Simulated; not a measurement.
**MgI2 (P-3m1): V_I, q = 0**

Wanted: the geometry of V_I at charge 0 in MgI2 (P-3m1), and the states that it brings. We take a cell of 54 host atoms with 1 I taken out.

Calculated with an electronic-structure code; plane-wave PAW DFT, PBEsol and PBEsol with spin-orbit coupling; relaxation and single points of a defect supercell.

## Step 1: The structure

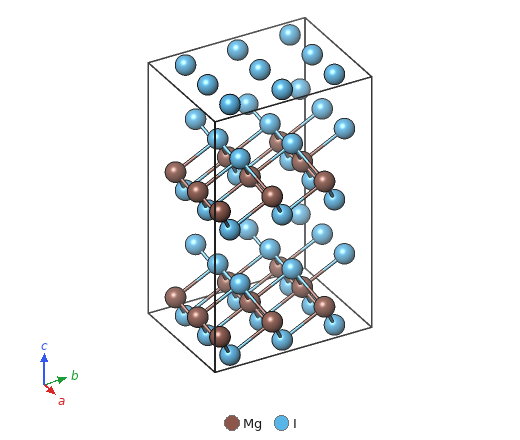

The cell as given, slightly off an axis (magnesium brown, iodine blue). Bonds to atoms that aren't drawn are left out. Some periodic images of atoms are drawn too.

The cell holds 53 atoms: 18 Mg and 35 I. Cell: a = 12.389 Å, b = 12.389 Å, c = 14.051 Å, α = 90.0°, β = 90.0°, γ = 120.0°. It derives from MgI2 (space group P-3m1). Nearest the centre at fractional (0.556, 0.444, 0.381): Mg45 at 2.91 Å, Mg51 at 2.91 Å, Mg27 at 2.91 Å, I23 at 4.10 Å, I46 at 4.10 Å, I28 at 4.10 Å, I21 at 4.13 Å, I44 at 4.13 Å.

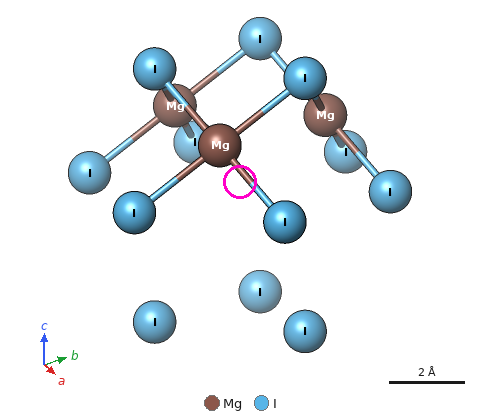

The atoms within 5 Å of the centre. A ring marks the centre wherever it is empty. Bonds to atoms that aren't drawn are left out.

Structure file:

```xyz
53
Lattice="12.3894 0.0000 0.0000 -6.1947 10.7295 0.0000 0.0000 0.0000 14.0514" Properties=species:S:1:pos:R:3 pbc="T T T"
Mg    0.0000    0.0000    0.0000
I     0.0000    2.3843    1.6689
I     2.0649    1.1922    5.3568
Mg    0.0000    0.0000    7.0257
I     0.0000    2.3843    8.6946
I     2.0649    1.1922   12.3824
Mg   -2.0649    3.5765    0.0000
I    -2.0649    5.9608    1.6689
I     0.0000    4.7687    5.3568
Mg   -2.0649    3.5765    7.0257
I    -2.0649    5.9608    8.6946
I     0.0000    4.7687   12.3824
Mg   -4.1298    7.1530    0.0000
I    -4.1298    9.5373    1.6689
I    -2.0649    8.3452    5.3568
Mg   -4.1298    7.1530    7.0257
I    -4.1298    9.5373    8.6946
I    -2.0649    8.3452   12.3824
Mg    4.1298    0.0000    0.0000
I     4.1298    2.3843    1.6689
I     6.1947    1.1922    5.3568
Mg    4.1298    0.0000    7.0257
I     4.1298    2.3843    8.6946
I     6.1947    1.1922   12.3824
Mg    2.0649    3.5765    0.0000
I     2.0649    5.9608    1.6689
Mg    2.0649    3.5765    7.0257
I     2.0649    5.9608    8.6946
I     4.1298    4.7687   12.3824
Mg    0.0000    7.1530    0.0000
I     0.0000    9.5373    1.6689
I     2.0649    8.3452    5.3568
Mg    0.0000    7.1530    7.0257
I     0.0000    9.5373    8.6946
I     2.0649    8.3452   12.3824
Mg    8.2596    0.0000    0.0000
I     8.2596    2.3843    1.6689
I    10.3245    1.1922    5.3568
Mg    8.2596    0.0000    7.0257
I     8.2596    2.3843    8.6946
I    10.3245    1.1922   12.3824
Mg    6.1947    3.5765    0.0000
I     6.1947    5.9608    1.6689
I     8.2596    4.7687    5.3568
Mg    6.1947    3.5765    7.0257
I     6.1947    5.9608    8.6946
I     8.2596    4.7687   12.3824
Mg    4.1298    7.1530    0.0000
I     4.1298    9.5373    1.6689
I     6.1947    8.3452    5.3568
Mg    4.1298    7.1530    7.0257
I     4.1298    9.5373    8.6946
I     6.1947    8.3452   12.3824
```

Screening for the image-charge correction: ε∞ = (4.46, 4.46, 3.81), ε0 = (8.67, 8.67, 4.48), computed on the host (DFPT, PBEsol).

The cell's shortest repeat is 12.4 Å.

The run is spin-polarised, with the moment locked to 1 μB.

## Step 2: Relaxation, PBEsol

Random displacements of about 0.05 Å break the site symmetry at the start, so that the relaxation can reach a distorted minimum if there is one. Forces are taken at one point at (¼, ¼, ¼). The electron count is odd, so at least one spin is unpaired; this run locks the moment at 1 μB.

File q0_M1.relax/input.yaml:

```yaml
crystal:
  lattice:
    - [4.12978682, 3.0e-08, 0.0]
    - [-2.06489344, 3.57650028, 0.0]
    - [0.0, 0.0, 7.02568695]
  atoms:
    - { symbol: Mg, position: [0.0, 0.0, 0.0] }
    - { symbol: I, position: [0.333333, 0.666667, 0.237548] }
    - { symbol: I, position: [0.666667, 0.333333, 0.762452] }
  supercell: [3, 3, 2]
  defects: [{ vacancy: 26 }]
basis:
  ecutwfc: 420
  xc_grid: 2
hamiltonian:
  xc: pbesol
  pseudopotentials: { kind: paw, paw: { folder: soft_1 }, xc_functional: pbe }
kpoints:
  mp_grid: { grid: [1, 1, 1], shift: [0.25, 0.25, 0.25] }
magnetization:
  spin_polarized: true
  initial_magnetization: 1
  spin_locking: { lock_magnetization: hard }
scf:
  occupations: { method: fixed }
  max_iter: 100
output:
  forces: true
  charged_corrections:
    epsilon: [4.46, 4.46, 3.81]
    static_epsilon: [8.67, 8.67, 4.48]
    defect_position: [0.555556, 0.444444, 0.381227]
relax:
  f_tol: 0.02
  max_steps: 60
  random_displacement: { amplitude: 0.05, seed: 2010 }
checkpoint:
  write: "../q0_M1.relax.run"
  compress: false
  write_wavefunctions: true
  write_every: 100000
```

Started as:

```sh
$ dft run input.yaml --threads 5 --pin off --max-ram 65945MiB --backend cuda --events-out ev --progress --plain --runs-dir out
```

Numbers of over 12 decimals in the logs are rounded to 6 here.

Log:

```text
[... repeated set-up lines and file paths are left out, and long positions are rounded to six places ...]
Engine: dft, x86_64-unknown-linux-gnu
Pseudopotentials: kind: paw
Pseudopotential: Mg, paw, valence charge 10, recommended cutoff 420 eV (normal), soft_1/Mg.paw
Pseudopotential: I, paw, valence charge 17, recommended cutoff 420 eV (normal), soft_1/I.paw
Functional definition: PBEsol
  exchange = pbesol_x
  correlation = pbesol_c
device memory: the entry about to start is reckoned to put 10.3 GiB on a device that reports 70.6 GiB free
GPU FFT provider: cuFFT
GPU libraries: cuBLAS 13.8.2, cuFFT 12.4.0, cuSOLVER 12.3.4
Crystal: 53 atoms, lattice volume = 1867.872 Å³
Basis set: ecut = 420 eV, 36557 PW (Γ), exchange–correlation on 180×180×192 points (8 copies of the dense FFT grid, shifted against one another)
Bands: 466, of which v1, the nominal top of the filled ones, is band 388 counted from 1 (387 counted from 0)
Symmetry: 1 space group operations
k-points: 1
Non-local potential: Mg, projectors of the file, l = 0: 3, l = 1: 2, l = 2: 1
Non-local potential: I, projectors of the file, l = 0: 2, l = 1: 2, l = 2: 2, l = 3: 1
PAW form: soft (Blöchl's): semilocal exchange-correlation on the pseudo side does not see the compensation charge
PAW frozen core: Mg, regenerated for the run's functional, and the local potential with it (the file was generated under x = pbe(κ = 0.804, μ = 0.219515), c = pbe(β = 0.066725))
PAW frozen core: I, regenerated for the run's functional, and the local potential with it (the file was generated under x = pbe(κ = 0.804, μ = 0.219515), c = pbe(β = 0.066725))
PAW one-centre angular grid: Mg, 110 points (default); XC on 64 Gauss nodes
PAW one-centre angular grid: I, 590 points (default); XC on 64 Gauss nodes
Starting moments: Σ|m| = 1 μB on 53 of 53 sites
Initial wavefunctions: pseudopotential atomic-orbital guess
GPU buffer pool allocated for 777600 grid points (all kernels)
GPU transforms: local potential and band sums: pruned to the plane-wave sphere, on 81×81×96
Functional: x = pbesol(κ = 0.804, μ = 0.123457), c = pbesol(β = 0.046)
SCF iter   1: F=—  HF=-294624.781221 eV  |F-HF|=—  |Δ(HF+E_count)|=         —  Δρ=2.08e-2 (↑1.97e-2 ↓2.08e-2)  dr2=7.39e1  dr2_m=4.22e-2  M=1.000 μB ∫|m|=1.016 μB  β_m=0.30  ethr=3.10e-3  ⟨swp⟩=5.0  Hψ=3382  notcnv=0  defer=144
preconditioner: auto → Resta (q_TF=auto, 2.356 Å⁻¹)  ε∞=3.2  [insulator: Δε(μ)=0.646 eV  Ē_g=9.730 eV  n_scr=406 (ndim 8)  ℏωp=14.4 eV  f_vac=0.105  ε∞_Penn≈3.2]
spin=Collinear: Resta preconditioning applied to the charge; magnetization (m = ρ↑ − ρ↓) channel mixes plain (no charge-response kernel on spin).
SCF iter   2: F=—  HF=-294610.682124 eV  |F-HF|=—  |Δ(HF+E_count)|=    1.41e1  Δρ=1.28e-2 (↑1.19e-2 ↓1.28e-2)  dr2=2.21e1  dr2_m=2.31e-2  M=1.000 μB ∫|m|=1.019 μB  β_m=0.47  ethr=3.10e-3  ⟨swp⟩=3.0  Hψ=1257  notcnv=0  defer=143
SCF iter   3: F=—  HF=-294605.335250 eV  |F-HF|=—  |Δ(HF+E_count)|=    5.35e0  Δρ=3.59e-3 (↑3.32e-3 ↓3.59e-3)  dr2=7.91e-1  dr2_m=2.69e-3  M=1.000 μB ∫|m|=1.034 μB  β_m=0.71  ethr=2.85e-3  ⟨swp⟩=3.5  Hψ=1035  notcnv=0  defer=146
SCF iter   4: F=—  HF=-294605.387894 eV  |F-HF|=—  |Δ(HF+E_count)|=   5.26e-2  Δρ=7.87e-4 (↑7.78e-4 ↓7.87e-4)  dr2=1.28e-1  dr2_m=4.98e-5  M=1.000 μB ∫|m|=1.043 μB  β_m=0.75  ethr=1.02e-4  ⟨swp⟩=3.5  Hψ=1833  notcnv=0  defer=153
SCF iter   5: F=—  HF=-294605.372185 eV  |F-HF|=—  |Δ(HF+E_count)|=   1.57e-2  Δρ=2.37e-4 (↑2.37e-4 ↓2.35e-4)  dr2=8.18e-3  dr2_m=5.01e-6  M=1.000 μB ∫|m|=1.043 μB  β_m=0.82  ethr=1.65e-5  ⟨swp⟩=4.0  Hψ=1013  notcnv=0  defer=153
SCF iter   6: F=—  HF=-294605.378711 eV  |F-HF|=—  |Δ(HF+E_count)|=   6.53e-3  Δρ=6.78e-5 (↑6.72e-5 ↓6.78e-5)  dr2=1.14e-3  dr2_m=2.99e-7  M=1.000 μB ∫|m|=1.042 μB  β_m=0.91  ethr=1.06e-6  ⟨swp⟩=3.5  Hψ=1220  notcnv=0  defer=153
SCF iter   7: F=—  HF=-294605.379353 eV  |F-HF|=—  |Δ(HF+E_count)|=   6.42e-4  Δρ=2.17e-5 (↑2.17e-5 ↓2.16e-5)  dr2=9.38e-5  dr2_m=1.50e-7  M=1.000 μB ∫|m|=1.042 μB  β_m=0.95  ethr=1.47e-7  ⟨swp⟩=3.0  Hψ=1005  notcnv=0  defer=153
SCF iter   8: F=—  HF=-294605.379321 eV  |F-HF|=—  |Δ(HF+E_count)|=   3.26e-5  Δρ=9.19e-6 (↑9.19e-6 ↓8.68e-6)  dr2=1.37e-5  dr2_m=1.48e-8  M=1.000 μB ∫|m|=1.042 μB  β_m=0.91  ethr=1.29e-9  ⟨swp⟩=5.5  Hψ=2812  notcnv=0
SCF iter   9: F=-294605.379328 eV  HF=-294605.379327 eV  |F-HF|=1.20e-6  |Δ(HF+E_count)|=   6.38e-6  Δρ=3.14e-6 (↑3.14e-6 ↓2.84e-6)  dr2=1.33e-6  dr2_m=2.55e-9  M=1.000 μB ∫|m|=1.042 μB  ethr=1.29e-9  ⟨swp⟩=4.5  Hψ=2503  notcnv=0
SCF 1 converged in 9 iterations: F = -294605.379328 eV  dr2 = 1.33e-6
  greatest PAW one-centre occupation: 1.000 electrons in one spin orbital (limit 2), on the Mg atom at site 44 (counted from 0), in its partial waves of l = 0
relax step   1: F+E_penalty+E_count = -294605.37932821 eV  Δ(F+E_penalty+E_count) = +0.000e0 eV  max|allowed force component| = 3.558e-1 eV/Å  Δτ_max = 0.0000 Å  (9 SCF iters, dr2 threshold 1.00e-5 eV, accepted)
[... the SCF cycles and remarks between the steps are left out from here to the last step ...]
relax step   2: F+E_penalty+E_count = -294605.57324456 eV  Δ(F+E_penalty+E_count) = -1.939e-1 eV  max|allowed force component| = 1.510e-1 eV/Å  Δτ_max = 0.1425 Å  (6 SCF iters, dr2 threshold 7.91e-6 eV, accepted)
relax step   3: F+E_penalty+E_count = -294605.65175952 eV  Δ(F+E_penalty+E_count) = -7.851e-2 eV  max|allowed force component| = 3.048e-2 eV/Å  Δτ_max = 0.0776 Å  (6 SCF iters, dr2 threshold 1.43e-6 eV, accepted)
SCF iter   1: F=—  HF=-294605.650054 eV  |F-HF|=—  |Δ(HF+E_count)|=         —  Δρ=2.00e-4 (↑1.83e-4 ↓2.00e-4)  dr2=1.67e-3  dr2_m=5.11e-6  M=1.000 μB ∫|m|=1.042 μB  β_m=0.30  ethr=2.36e-6  ⟨swp⟩=6.0  Hψ=1924  notcnv=0  defer=153
SCF iter   2: F=—  HF=-294605.649839 eV  |F-HF|=—  |Δ(HF+E_count)|=   2.14e-4  Δρ=1.43e-4 (↑1.30e-4 ↓1.43e-4)  dr2=7.89e-4  dr2_m=2.62e-6  M=1.000 μB ∫|m|=1.042 μB  β_m=0.63  ethr=2.16e-7  ⟨swp⟩=1.5  Hψ=1037  notcnv=0  defer=153
SCF iter   3: F=—  HF=-294605.650130 eV  |F-HF|=—  |Δ(HF+E_count)|=   2.91e-4  Δρ=1.19e-5 (↑1.15e-5 ↓1.19e-5)  dr2=8.94e-6  dr2_m=1.93e-8  M=1.000 μB ∫|m|=1.042 μB  β_m=0.74  ethr=1.02e-7  ⟨swp⟩=2.0  Hψ=1561  notcnv=0  defer=153
SCF iter   4: F=—  HF=-294605.653202 eV  |F-HF|=—  |Δ(HF+E_count)|=   3.07e-3  Δρ=3.05e-6 (↑3.02e-6 ↓3.05e-6)  dr2=8.58e-7  dr2_m=1.13e-9  M=1.000 μB ∫|m|=1.042 μB  β_m=0.86  ethr=1.15e-9  ⟨swp⟩=2.5  Hψ=1562  notcnv=0  defer=153
SCF iter   5: F=—  HF=-294605.653202 eV  |F-HF|=—  |Δ(HF+E_count)|=   2.61e-7  Δρ=9.40e-7 (↑9.28e-7 ↓9.40e-7)  dr2=2.01e-7  dr2_m=2.12e-10  M=1.000 μB ∫|m|=1.042 μB  β_m=0.84  ethr=1.29e-11  ⟨swp⟩=4.5  Hψ=2867  notcnv=0
SCF iter   6: F=-294605.653202 eV  HF=-294605.653202 eV  |F-HF|=2.21e-9  |Δ(HF+E_count)|=   1.46e-9  Δρ=3.34e-7 (↑3.34e-7 ↓3.28e-7)  dr2=2.32e-8  dr2_m=3.59e-11  M=1.000 μB ∫|m|=1.042 μB  ethr=1.29e-11  ⟨swp⟩=4.0  Hψ=2503  notcnv=0
SCF 4 converged in 6 iterations: F = -294605.653202 eV  dr2 = 2.32e-8
relax step   4: F+E_penalty+E_count = -294605.65320213 eV  Δ(F+E_penalty+E_count) = -1.443e-3 eV  max|allowed force component| = 1.742e-2 eV/Å  Δτ_max = 0.0095 Å  (6 SCF iters, accepted)
NSCF: frozen V_eff on 1 k-points
the band table was solved once a step of the walk had ended and its energy, with any forces and stress, was formed, with the checks that follow a solve (5521 applications of the Hamiltonian). They found nothing against the state; [...]
SCF converged after 6 iterations
Stability checked in part: among states of this total moment the steps that led to this state did not find it unstable. No probe was made; neither looks for a lower state of another moment (fixed_total_moment; see scf.lower_state_search)
Magnetization: 1.0000 μB (388.0000 up, 387.0000 down)
Absolute magnetization: 1.0352 μB (∫|ρ↑−ρ↓|, with the PAW one-centre terms)
Spin contamination: 0.0022 ħ² per cell (⟨S²⟩ above its minimum at these occupations)
Per-site moments (μB) at R_I (Å): [(0.000162404, 1.199226), (0.0001271, 1.199623), (0.010740, 1.199126), [... 50 left out ...]
Free energy (F): -294605.653202 eV
Harris-Foulkes:  -294605.653202 eV  (|F-HF|=2.21e-9)
Internal energy: -294605.653202 eV  (E = F + TS)
E sigma→0 (E₀):  -294605.653202 eV
Fermi energy:    6.778237 (↑ 6.778237, ↓ 4.312695) eV
--- Per-component energies (eV) ---
  E_band       = -20129.086555
  E_kinetic    = 6851.417662
  E_local      = -114811.338754  (includes V_loc(G=0)·N_el)
  E_nonlocal   = 7657.404401
  E_hartree    = 48505.207636
  E_xc         = -4224.624075
  E_vxc        = -4494.780348  (∫ρ·V_xc dr)
  E_paw        = -169885.154042  (= ΣΔE_a)
  E_vpaw       = -12342.113678  (= ΣTr[D̂ρ^β])
  E_aug_tail   = -0.089262  (compensation charges beyond the density's cutoff)
  E_ewald      = -68713.961046
  E_core_change = 15.484277  (= ΣΔE_core)
  E_smearing   = -0.000000  (= −TS)
  E_closure    = 0.000000  (closes the sum)
  Σ components = -294605.653202   (vs F -294605.653202, Δ=0.00e0)
--- Forces (eV/Å), atoms counted from 1 ---
  atom   1  Mg    -0.00503148    -0.00189093    -0.00436470
  atom   2  I     -0.00016863     0.00389997    -0.00292280
  atom   3  I      0.00112118     0.00134354    -0.00220235
  [... 17 atoms left out ...]
  atom  21  I      0.00137486     0.00333772     0.00196065
  [... 1 atom left out ...]
  atom  23  I      0.00468640     0.00043718     0.00367993
  [... 3 atoms left out ...]
  atom  27  Mg    -0.00387654     0.00319414    -0.00433562
  atom  28  I      0.00030788    -0.00100495     0.00631577
  [... 15 atoms left out ...]
  atom  44  I     -0.00437852     0.00272864    -0.00131180
  atom  45  Mg     0.00281909    -0.00610897     0.00155532
  atom  46  I     -0.00120335     0.00261300     0.00200219
  [... 3 atoms left out ...]
  atom  50  I      0.00203958    -0.00322328    -0.00099120
  atom  51  Mg    -0.00319523    -0.00348754     0.00212238
  [... 2 atoms left out ...]
  max |Σ_I F_I| component: 3.97e-5 eV/Å
--- Band table (eV) ---
  k-point 0 ↑: bands = ["-70.3575", "-70.3482", "-70.3260", "-70.3126", [... 458 left out ...] "11.6565", "11.6727", "11.6957", "11.7454"]
  k-point 0 ↓: bands = ["-70.3431", "-70.3328", "-70.3260", "-70.3122", [... 458 left out ...] "11.6738", "11.6885", "11.7137", "11.7579"]
--- Relaxed structure (4 steps of the walk, 4 accepted, 0 SCFs on fresh bases) ---
  F+E_penalty+E_count = -294605.65320213 eV   max|allowed force component| = 1.742e-2 eV/Å
  atoms:
    - { symbol: Mg, position: [0.000623, 0.000390, 0.000312] }
    - { symbol: I, position: [0.112010, 0.222166, 0.119297] }
    - { symbol: I, position: [0.226617, 0.115042, 0.381267] }
    [... 17 atoms left out ...]
    - { symbol: I, position: [0.554989, 0.115305, 0.380740] }
    [... 1 atom left out ...]
    - { symbol: I, position: [0.442939, 0.219030, 0.623017] }
    [... 3 atoms left out ...]
    - { symbol: Mg, position: [0.340646, 0.335796, 0.503760] }
    - { symbol: I, position: [0.444335, 0.555263, 0.623054] }
    [... 15 atoms left out ...]
    - { symbol: I, position: [0.884689, 0.444925, 0.380995] }
    - { symbol: Mg, position: [0.660760, 0.339525, 0.500662] }
    - { symbol: I, position: [0.780940, 0.556712, 0.623531] }
    [... 3 atoms left out ...]
    - { symbol: I, position: [0.884949, 0.773096, 0.381219] }
    - { symbol: Mg, position: [0.663562, 0.657850, 0.502989] }
    [... 2 atoms left out ...]
```

Run time: 10 s. Hardware: 1 × NVIDIA H100 80GB HBM3 with 5 threads of AMD EPYC 7R13 (Zen 3), shared host; peak memory 2.9 GiB; 19 s of CPU time.

Step by step:

| step | energy less that of the first step (eV) | largest force component (eV/Å) |
| --- | --- | --- |
| 1 | 0.0000 | 0.3558 |
| 2 | -0.1939 | 0.1510 |
| 3 | -0.2724 | 0.0305 |
| 4 | -0.2739 | 0.0174 |

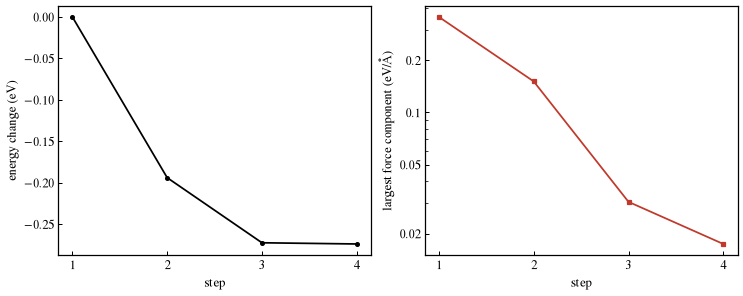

Energy and largest force along the relaxation.

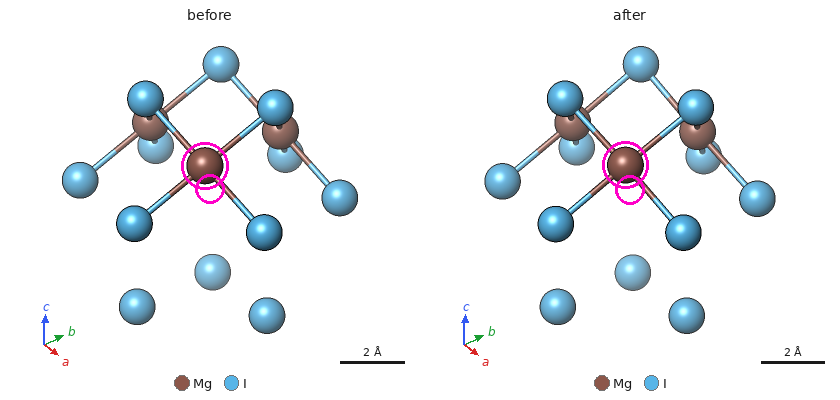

Before and after: the atoms that start within 5 Å of the centre. Mg45, which moves most, is ringed if it is among them. A ring with no atom in it marks the empty centre. Bonds to atoms that aren't drawn are left out.

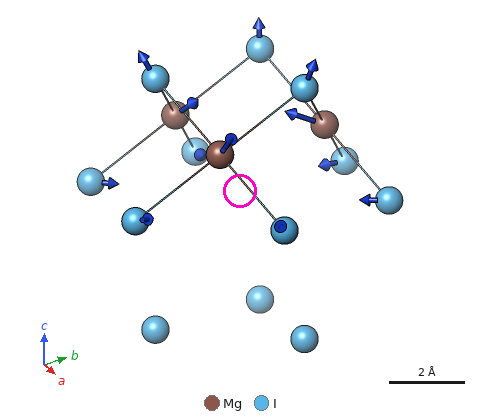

Displacements in the relaxation from the typed sites near the centre, exaggerated, the mean shift taken out; the longest in the cell stands for 0.13 Å. A ring marks the centre wherever it is empty. Bonds to atoms that aren't drawn are left out.

The atoms that moved most (Å, from the sites as typed, ahead of the random displacement, the mean shift of all atoms taken out):

```csv
atom,dx,dy,dz,length
Mg45,-0.116,0.068,0.008,0.135
Mg51,0.012,-0.093,0.040,0.102
Mg27,0.071,0.028,0.051,0.092
I46,0.027,0.014,0.065,0.072
I32,0.032,-0.064,0.003,0.072
I23,-0.003,-0.032,0.058,0.067
I9,0.064,-0.005,0.008,0.065
I21,-0.038,0.047,-0.008,0.061
```

The largest force component ends at 0.0174 eV/Å, within the tolerance of 0.02 eV/Å. The energy fell by 0.27 eV, counted from the randomly displaced start.

The atoms nearest to the centre after the run:

| atom | distance (Å) |
| --- | --- |
| Mg45 | 2.811 |
| Mg51 | 2.858 |
| Mg27 | 2.878 |
| I32 | 4.055 |
| I9 | 4.061 |
| I21 | 4.074 |
| I44 | 4.075 |
| I50 | 4.076 |
| I3 | 4.078 |

(Part 1 of 2 ends here.)

[Logs are printed without paths, hosts, clocks, repeated set-up lines and the standing remarks that a program may print on its own settings, such as how far it seeks lower states.]

[Hosts, paths, dates, database ids (printed as entryN), source tags and the programs' standing remarks are cut or masked in the printed files.]

[A defect's name tells the site on which it was built; relaxed atoms can leave that site.]

[For some hosts the program warned that the k-mesh of the response run may be too coarse for force constants and the static dielectric constant; such warnings are not shown here.]
